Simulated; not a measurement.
# The vacancy V_Cs in CsHgF3 (Pm-3m) at charge 0, part 2 of 4

Aim: the structure, spin and electronic states of V_Cs in CsHgF3 (Pm-3m) with charge 0. The model is a cell of 40 host atoms with 1 Cs taken out.

Plane-wave PAW DFT, PBEsol and LDA; relaxation and single points of a defect supercell.

So far. Step 2 (Geometry, PBEsol): After 60 cycles the residual stands at 0.39, against 0.30 at cycle 31 and a least value of 0.21. The cap of 60 cycles in the input ended the loop.

## (3) Relaxing the atoms

Level of this step: plane-wave PAW DFT, PBEsol; relaxation of all atoms of a defect supercell.

Each atom starts 0.08 Å or so off its site in a random direction: a symmetric start keeps its symmetry, and would miss off-centre moves and Jahn–Teller distortions. Forces are taken at the zone centre alone. The electron count is odd, so at least one spin is unpaired; this run locks the moment at 1 μB.

The mend: a small smearing, so that levels that cross can share an electron.

File q0_M1.relax_smeared/input.yaml:

```yaml
crystal:
  lattice:
    - [9.1429157, 0.0, 0.0]
    - [0.0, 9.1429157, 0.0]
    - [0.0, 0.0, 9.1429157]
  atoms:
    - { symbol: Cs, position: [0.0, 0.0, 0.0] }
    - { symbol: Hg, position: [0.25, 0.25, 0.25] }
    - { symbol: F, position: [0.0, 0.25, 0.25] }
    - { symbol: F, position: [0.25, 0.25, 0.0] }
    - { symbol: F, position: [0.25, 0.0, 0.25] }
    - { symbol: Cs, position: [0.0, 0.0, 0.5] }
    - { symbol: Hg, position: [0.25, 0.25, 0.75] }
    - { symbol: F, position: [0.0, 0.25, 0.75] }
    - { symbol: F, position: [0.25, 0.25, 0.5] }
    - { symbol: F, position: [0.25, 0.0, 0.75] }
    - { symbol: Cs, position: [0.0, 0.5, 0.0] }
    - { symbol: Hg, position: [0.25, 0.75, 0.25] }
    - { symbol: F, position: [0.0, 0.75, 0.25] }
    - { symbol: F, position: [0.25, 0.75, 0.0] }
    - { symbol: F, position: [0.25, 0.5, 0.25] }
    - { symbol: Cs, position: [0.0, 0.5, 0.5] }
    - { symbol: Hg, position: [0.25, 0.75, 0.75] }
    - { symbol: F, position: [0.0, 0.75, 0.75] }
    - { symbol: F, position: [0.25, 0.75, 0.5] }
    - { symbol: F, position: [0.25, 0.5, 0.75] }
    - { symbol: Cs, position: [0.5, 0.0, 0.0] }
    - { symbol: Hg, position: [0.75, 0.25, 0.25] }
    - { symbol: F, position: [0.5, 0.25, 0.25] }
    - { symbol: F, position: [0.75, 0.25, 0.0] }
    - { symbol: F, position: [0.75, 0.0, 0.25] }
    - { symbol: Cs, position: [0.5, 0.0, 0.5] }
    - { symbol: Hg, position: [0.75, 0.25, 0.75] }
    - { symbol: F, position: [0.5, 0.25, 0.75] }
    - { symbol: F, position: [0.75, 0.25, 0.5] }
    - { symbol: F, position: [0.75, 0.0, 0.75] }
    - { symbol: Cs, position: [0.5, 0.5, 0.0] }
    - { symbol: Hg, position: [0.75, 0.75, 0.25] }
    - { symbol: F, position: [0.5, 0.75, 0.25] }
    - { symbol: F, position: [0.75, 0.75, 0.0] }
    - { symbol: F, position: [0.75, 0.5, 0.25] }
    - { symbol: Hg, position: [0.75, 0.75, 0.75] }
    - { symbol: F, position: [0.5, 0.75, 0.75] }
    - { symbol: F, position: [0.75, 0.75, 0.5] }
    - { symbol: F, position: [0.75, 0.5, 0.75] }
  host:
    repeats: [2, 2, 2]
    atoms:
      - { symbol: Cs, position: [0.0, 0.0, 0.0] }
      - { symbol: Hg, position: [0.5, 0.5, 0.5] }
      - { symbol: F, position: [0.0, 0.5, 0.5] }
      - { symbol: F, position: [0.5, 0.5, 0.0] }
      - { symbol: F, position: [0.5, 0.0, 0.5] }
basis:
  ecutwfc: 420
  xc_grid: 2
hamiltonian:
  xc: pbesol
kpoints:
  mp_grid: { grid: [1, 1, 1] }
magnetization:
  spin_polarized: true
  initial_magnetization: 1
  spin_locking: { lock_magnetization: hard }
scf:
  occupations: { method: fermi_dirac, width: 0.01 }
  max_iter: 60
output:
  forces: true
  charged_corrections:
    epsilon: 3.33
    static_epsilon: 15.26
    defect_position: [0.5, 0.5, 0.5]
relax:
  f_tol: 0.01
  max_steps: 80
  random_displacement: { amplitude: 0.08, seed: 7923 }
checkpoint:
  write: "../q0_M1.relax_smeared.run"
  compress: false
  write_wavefunctions: true
  write_every: 100000
```

Launch:

```bash
dft run input.yaml --threads 4 --pin off --max-ram 6594MiB --backend cpu --events-out ev --progress --plain --runs-dir out
```

Numbers of over 12 decimals in the logs are rounded to 6 here.

What it wrote:

```text
[...]
Crystal: 39 atoms, lattice volume = 764.283 Å³
Basis set: ecut = 420 eV, 14939 PW (Γ), exchange–correlation on 128×128×128 points (8 copies of the dense FFT grid, shifted against one another)
Bands: 236, of which v1, the nominal top of the filled ones, is band 196 counted from 1 (195 counted from 0)
Symmetry: 1 space group operations
k-points: 1
[...]
Starting moments: Σ|m| = 1 μB on 39 of 39 sites
[...]
SCF iter   1: F=—  HF=-167730.650284 eV  |F-HF|=—  |Δ(HF+E_count)|=         —  Δρ=1.02e-1 (↑9.85e-2 ↓1.02e-1)  dr2=2.72e2  dr2_m=1.16e-1  M=1.000 μB ∫|m|=1.082 μB  β_m=0.30  ethr=3.10e-3  ⟨swp⟩=6.0  Hψ=1770  notcnv=0  defer=47
[...]
SCF iter  32: F=-167662.797378 eV  HF=-167662.797378 eV  |F-HF|=1.65e-7  |Δ(HF+E_count)|=   2.32e-8  Δρ=2.33e-6 (↑1.02e-6 ↓2.33e-6)  dr2=1.21e-7  dr2_m=6.95e-9  M=1.000 μB ∫|m|=1.155 μB  ethr=1.04e-10  ⟨swp⟩=2.0  Hψ=872  notcnv=0
SCF 1 converged in 32 iterations: F = -167662.797378 eV  dr2 = 1.21e-7
[...]
relax step   1: F+E_penalty+E_count = -167662.79737830 eV  Δ(F+E_penalty+E_count) = +0.000e0 eV  max|allowed force component| = 9.654e-1 eV/Å  Δτ_max = 0.0000 Å  (32 SCF iters, dr2 threshold 2.50e-6 eV, accepted)
[... the SCF cycles and remarks between the steps are left out from here to the last step ...]
relax step   2: F+E_penalty+E_count = -167663.47551383 eV  Δ(F+E_penalty+E_count) = -6.781e-1 eV  max|allowed force component| = 4.667e-1 eV/Å  Δτ_max = 0.1974 Å  (17 SCF iters, dr2 threshold 5.83e-5 eV, accepted)
relax step   3: F+E_penalty+E_count = -167663.70957797 eV  Δ(F+E_penalty+E_count) = -2.341e-1 eV  max|allowed force component| = 5.224e-1 eV/Å  Δτ_max = 0.2000 Å  (24 SCF iters, dr2 threshold 1.36e-5 eV, accepted)
relax step   4: F+E_penalty+E_count = -167663.83630298 eV  Δ(F+E_penalty+E_count) = -1.267e-1 eV  max|allowed force component| = 1.373e-1 eV/Å  Δτ_max = 0.0888 Å  (20 SCF iters, dr2 threshold 6.38e-5 eV, accepted)
relax step   5: F+E_penalty+E_count = -167663.82199188 eV  Δ(F+E_penalty+E_count) = +1.431e-2 eV  max|allowed force component| = 4.038e-1 eV/Å  Δτ_max = 0.2000 Å  (32 SCF iters, dr2 threshold 1.30e-6 eV, rejected (line search))
relax step   6: F+E_penalty+E_count = -167663.85308118 eV  Δ(F+E_penalty+E_count) = -1.678e-2 eV  max|allowed force component| = 1.263e-1 eV/Å  Δτ_max = 0.0203 Å  (23 SCF iters, accepted)
relax step   7: F+E_penalty+E_count = -167663.86415907 eV  Δ(F+E_penalty+E_count) = -1.108e-2 eV  max|allowed force component| = 1.623e-2 eV/Å  Δτ_max = 0.0688 Å  (22 SCF iters, dr2 threshold 1.10e-6 eV, accepted)
relax step   8: F+E_penalty+E_count = -167663.86503695 eV  Δ(F+E_penalty+E_count) = -8.779e-4 eV  max|allowed force component| = 1.895e-2 eV/Å  Δτ_max = 0.0538 Å  (29 SCF iters, accepted)
relax step   9: F+E_penalty+E_count = -167663.86613015 eV  Δ(F+E_penalty+E_count) = -1.093e-3 eV  max|allowed force component| = 8.538e-3 eV/Å  Δτ_max = 0.0278 Å  (27 SCF iters, accepted)
relax step  10: F+E_penalty+E_count = -167663.86612583 eV  Δ(F+E_penalty+E_count) = +4.323e-6 eV  max|allowed force component| = 2.409e-2 eV/Å  Δτ_max = 0.0111 Å  (20 SCF iters, rejected (line search))
relax step  11: F+E_penalty+E_count = -167663.86628414 eV  Δ(F+E_penalty+E_count) = -1.540e-4 eV  max|allowed force component| = 1.016e-2 eV/Å  Δτ_max = 0.0054 Å  (22 SCF iters, accepted)
SCF iter   1: F=—  HF=-167663.865903 eV  |F-HF|=—  |Δ(HF+E_count)|=         —  Δρ=1.25e-3 (↑3.91e-4 ↓1.25e-3)  dr2=2.04e-2  dr2_m=2.17e-3  M=1.000 μB ∫|m|=1.154 μB  β_m=0.30  ethr=4.01e-5  ⟨swp⟩=4.0  Hψ=924  notcnv=0  defer=66
[...]
SCF iter  22: F=-167663.866367 eV  HF=-167663.866367 eV  |F-HF|=2.62e-10  |Δ(HF+E_count)|=  5.82e-11  Δρ=3.04e-7 (↑1.04e-7 ↓3.04e-7)  dr2=1.07e-9  dr2_m=1.52e-10  M=1.000 μB ∫|m|=1.153 μB  ethr=3.46e-12  ⟨swp⟩=1.0  Hψ=886  notcnv=0
SCF 12 converged in 22 iterations: F = -167663.866367 eV  dr2 = 1.07e-9
relax step  12: F+E_penalty+E_count = -167663.86636652 eV  Δ(F+E_penalty+E_count) = -8.238e-5 eV  max|allowed force component| = 2.090e-3 eV/Å  Δτ_max = 0.0071 Å  (22 SCF iters, accepted)
NSCF: frozen V_eff on 1 k-points
the band table was solved once a step of the walk had ended and its energy, with any forces and stress, was formed, with the checks that follow a solve (1857 applications of the Hamiltonian). They found nothing against the state; [...]
SCF converged after 22 iterations
Stability checked in part: among states of this total moment the steps that led to this state did not find it unstable. No probe was made; neither looks for a lower state of another moment (fixed_total_moment; see scf.lower_state_search)
Magnetization: 1.0000 μB (196.0000 up, 195.0000 down)
Absolute magnetization: 1.1534 μB (∫|ρ↑−ρ↓|, with the PAW one-centre terms)
[...]
Per-site moments (μB) at R_I (Å): [(-0.0004036, 1.308491), (0.023892, 0.854189), (0.00958521, 0.858601), [... 36 left out ...]
Free energy (F): -167663.866367 eV
[...]
Internal energy: -167663.844152 eV  (E = F + TS)
E sigma→0 (E₀):  -167663.855259 eV
Entropy (-TS):   -0.022215 eV (-0.570 meV/atom)
Fermi energy:    4.938337 (↑ 5.421437, ↓ 4.938337) eV
[...]
--- Forces (eV/Å), atoms counted from 1 ---
  atom   1  Cs    -0.00056448    -0.00042653     0.00084433
  atom   2  Hg    -0.00030247    -0.00016262    -0.00007003
  atom   3  F     -0.00051423    -0.00018527    -0.00026131
  atom   4  F      0.00017426     0.00023863    -0.00010294
  atom   5  F      0.00009556     0.00004375     0.00099381
  atom   6  Cs     0.00049063    -0.00054330    -0.00112542
  atom   7  Hg    -0.00031796     0.00044123     0.00033189
  atom   8  F      0.00108301    -0.00058606    -0.00056362
  atom   9  F      0.00039056    -0.00000634    -0.00046493
  atom  10  F     -0.00024243    -0.00050164     0.00015447
  atom  11  Cs     0.00089747    -0.00033786    -0.00099392
  atom  12  Hg    -0.00015604    -0.00023736     0.00100749
  atom  13  F     -0.00208992     0.00019489    -0.00022681
  atom  14  F     -0.00037985    -0.00014784     0.00023860
  atom  15  F      0.00025075    -0.00008515    -0.00009396
  atom  16  Cs     0.00005111     0.00031296    -0.00032474
  atom  17  Hg    -0.00041723     0.00025481    -0.00067925
  atom  18  F     -0.00004929    -0.00002972    -0.00040120
  atom  19  F     -0.00029921     0.00000371    -0.00008766
  atom  20  F     -0.00001531    -0.00013590    -0.00009638
  atom  21  Cs     0.00024904    -0.00071349    -0.00147187
  atom  22  Hg    -0.00015451    -0.00026988    -0.00056518
  atom  23  F      0.00052118     0.00041343     0.00139980
  atom  24  F      0.00019513     0.00032015     0.00109968
  atom  25  F      0.00140335     0.00090427     0.00015439
  atom  26  Cs    -0.00086024     0.00043764    -0.00013633
  atom  27  Hg    -0.00053636    -0.00029549     0.00052206
  atom  28  F     -0.00046176    -0.00036722     0.00062542
  atom  29  F      0.00063196    -0.00031976    -0.00125391
  atom  30  F      0.00057688    -0.00030523    -0.00032295
  atom  31  Cs    -0.00053239     0.00109102     0.00083278
  atom  32  Hg    -0.00020296     0.00070434    -0.00060896
  atom  33  F      0.00176370     0.00011411    -0.00066030
  atom  34  F     -0.00026533    -0.00018182     0.00043019
  atom  35  F     -0.00092430    -0.00040782     0.00101091
  atom  36  Hg     0.00037186    -0.00017781     0.00003989
  atom  37  F     -0.00042278     0.00044977     0.00052257
  atom  38  F      0.00029143    -0.00024513    -0.00048614
  atom  39  F      0.00025777     0.00073351     0.00078418
  max |Σ_I F_I| component: 1.34e-5 eV/Å
--- Band table (eV) ---
[...]
--- Relaxed structure (12 steps of the walk, 10 accepted, 0 SCFs on fresh bases) ---
  F+E_penalty+E_count = -167663.86636652 eV   max|allowed force component| = 2.090e-3 eV/Å
  atoms:
    - { symbol: Cs, position: [-0.001026, -0.000641, -0.007560] }
    - { symbol: Hg, position: [0.249777, 0.252273, 0.252098] }
    - { symbol: F, position: [-0.026466, 0.250386, 0.250998] }
    - { symbol: F, position: [0.249251, 0.249378, -0.006058] }
    - { symbol: F, position: [0.250262, 0.024627, 0.250812] }
    - { symbol: Cs, position: [-0.001084, -0.000690, 0.507470] }
    - { symbol: Hg, position: [0.250400, 0.251239, 0.748379] }
    - { symbol: F, position: [-0.001931, 0.249303, 0.751818] }
    - { symbol: F, position: [0.235091, 0.239147, 0.506170] }
    - { symbol: F, position: [0.249006, 0.000177, 0.751788] }
    - { symbol: Cs, position: [-0.001112, 0.499197, -0.005049] }
    - { symbol: Hg, position: [0.252044, 0.748378, 0.252110] }
    - { symbol: F, position: [0.024693, 0.748015, 0.250964] }
    - { symbol: F, position: [0.249250, 0.748896, -0.006446] }
    - { symbol: F, position: [0.238863, 0.478225, 0.241000] }
    - { symbol: Cs, position: [-0.001064, 0.499150, 0.508156] }
    - { symbol: Hg, position: [0.250978, 0.747784, 0.748418] }
    - { symbol: F, position: [-0.000491, 0.749248, 0.751895] }
    - { symbol: F, position: [0.238926, 0.763001, 0.506579] }
    - { symbol: F, position: [0.238283, 0.498995, 0.759854] }
    - { symbol: Cs, position: [0.498970, -0.000703, -0.005013] }
    - { symbol: Hg, position: [0.745879, 0.250039, 0.252105] }
    - { symbol: F, position: [0.519915, 0.239289, 0.240773] }
    - { symbol: F, position: [0.748811, 0.249538, -0.005994] }
    - { symbol: F, position: [0.747411, -0.026304, 0.250954] }
    - { symbol: Cs, position: [0.499045, -0.000746, 0.508139] }
    - { symbol: Hg, position: [0.746942, 0.250710, 0.748378] }
    - { symbol: F, position: [0.499123, 0.238652, 0.759778] }
    - { symbol: F, position: [0.758935, 0.235417, 0.506107] }
    - { symbol: F, position: [0.748890, -0.001412, 0.751839] }
    - { symbol: Cs, position: [0.499020, 0.499060, -0.011417] }
    - { symbol: Hg, position: [0.748135, 0.746118, 0.252153] }
    - { symbol: F, position: [0.477737, 0.759061, 0.241113] }
    - { symbol: F, position: [0.748661, 0.749058, -0.005954] }
    - { symbol: F, position: [0.759190, 0.520238, 0.240943] }
    - { symbol: Hg, position: [0.747519, 0.747263, 0.748436] }
    - { symbol: F, position: [0.499097, 0.759841, 0.759781] }
    - { symbol: F, position: [0.762818, 0.759365, 0.506168] }
    - { symbol: F, position: [0.759553, 0.499259, 0.759755] }
```

Wall time 3.1 min (4 threads of Arm Neoverse V2, shared host); peak memory 1.4 GiB.

The steps of the relaxation:

```csv
step,energy less that of the first step (eV),largest force component (eV/Å)
1,0.0000,0.9654
2,-0.6781,0.4667
3,-0.9122,0.5224
4,-1.0389,0.1373
5,-1.0246,0.4038
6,-1.0557,0.1263
7,-1.0668,0.0162
8,-1.0677,0.0190
9,-1.0688,0.0085
10,-1.0687,0.0241
11,-1.0689,0.0102
12,-1.0690,0.0021
```

Relaxation steps 5, 10 were tried and not accepted.

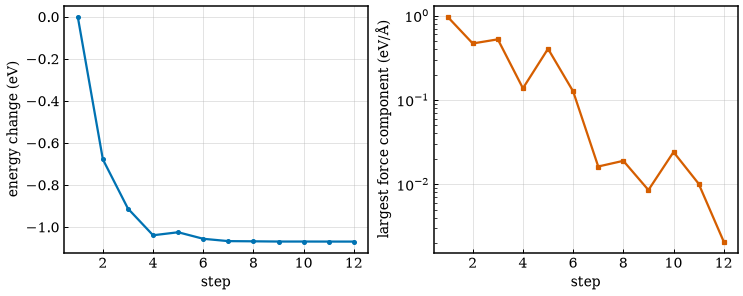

Energy and largest force along the relaxation.

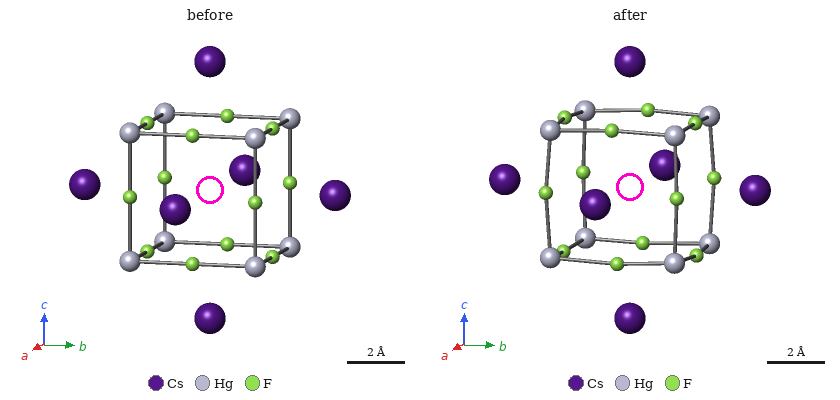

Before and after: the atoms that start within 5 Å of the centre. F13, which moves most, is ringed if it is among them. A ring with no atom in it marks the empty centre.

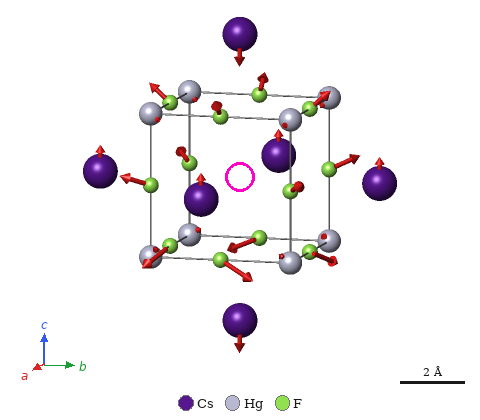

Displacements in the relaxation from the typed sites near the centre, exaggerated, the mean shift taken out; the longest in the cell stands for 0.24 Å. A ring marks the centre wherever it is empty.

The atoms that moved most (Å, from the sites as typed, ahead of the random displacement, the mean shift of all atoms taken out):

| atom | dx | dy | dz | length |
| --- | --- | --- | --- | --- |
| F13 | 0.235 | -0.011 | 0.006 | 0.236 |
| F25 | -0.014 | -0.233 | 0.006 | 0.234 |
| F3 | -0.232 | 0.011 | 0.006 | 0.233 |
| F5 | 0.012 | 0.232 | 0.005 | 0.233 |
| F35 | 0.094 | 0.192 | -0.085 | 0.230 |
| F33 | -0.194 | 0.090 | -0.084 | 0.230 |
| F15 | -0.092 | -0.192 | -0.085 | 0.229 |
| F23 | 0.192 | -0.091 | -0.087 | 0.229 |

Final coordinates:

```xyz
39
Lattice="9.1429 0.0000 0.0000 0.0000 9.1429 0.0000 0.0000 0.0000 9.1429" Properties=species:S:1:pos:R:3 pbc="T T T"
Cs   -0.0094   -0.0059   -0.0691
Hg    2.2837    2.3065    2.3049
F    -0.2420    2.2893    2.2949
F     2.2789    2.2800   -0.0554
F     2.2881    0.2252    2.2932
Cs   -0.0099   -0.0063    4.6398
Hg    2.2894    2.2971    6.8424
F    -0.0177    2.2794    6.8738
F     2.1494    2.1865    4.6279
F     2.2766    0.0016    6.8735
Cs   -0.0102    4.5641   -0.0462
Hg    2.3044    6.8424    2.3050
F     0.2258    6.8390    2.2945
F     2.2789    6.8471   -0.0589
F     2.1839    4.3724    2.2034
Cs   -0.0097    4.5637    4.6460
Hg    2.2947    6.8369    6.8427
F    -0.0045    6.8503    6.8745
F     2.1845    6.9761    4.6316
F     2.1786    4.5623    6.9473
Cs    4.5620   -0.0064   -0.0458
Hg    6.8195    2.2861    2.3050
F     4.7535    2.1878    2.2014
F     6.8463    2.2815   -0.0548
F     6.8335   -0.2405    2.2944
Cs    4.5627   -0.0068    4.6459
Hg    6.8292    2.2922    6.8424
F     4.5634    2.1820    6.9466
F     6.9389    2.1524    4.6273
F     6.8470   -0.0129    6.8740
Cs    4.5625    4.5629   -0.1044
Hg    6.8401    6.8217    2.3054
F     4.3679    6.9400    2.2045
F     6.8449    6.8486   -0.0544
F     6.9412    4.7565    2.2029
Hg    6.8345    6.8322    6.8429
F     4.5632    6.9472    6.9466
F     6.9744    6.9428    4.6278
F     6.9445    4.5647    6.9464
```

The largest force component ends at 0.0021 eV/Å, within the tolerance of 0.01 eV/Å. The energy fell by 1.07 eV, counted from the randomly displaced start.

The atoms nearest to the centre after the run:

```
atom  distance (Å)
 F33         3.355
 F35         3.356
 F39         3.357
 F37         3.359
 F23         3.366
 F15         3.369
 F28         3.369
 F20         3.372
 F38         3.376
 F29         3.385
 F19         3.389
  F9         3.400
```

(Continued in part 3 of 4.)

[Logs are printed without paths, hosts, clocks, repeated set-up lines and the standing remarks that a program may print on its own settings, such as how far it seeks lower states.]

[Hosts, paths, dates, database ids (printed as entryN), source tags and the programs' standing remarks are cut or masked in the printed files.]

[A defect's name tells the site on which it was built; relaxed atoms can leave that site.]

[For some hosts the program warned that the k-mesh of the response run may be too coarse for force constants and the static dielectric constant; such warnings are not shown here.]
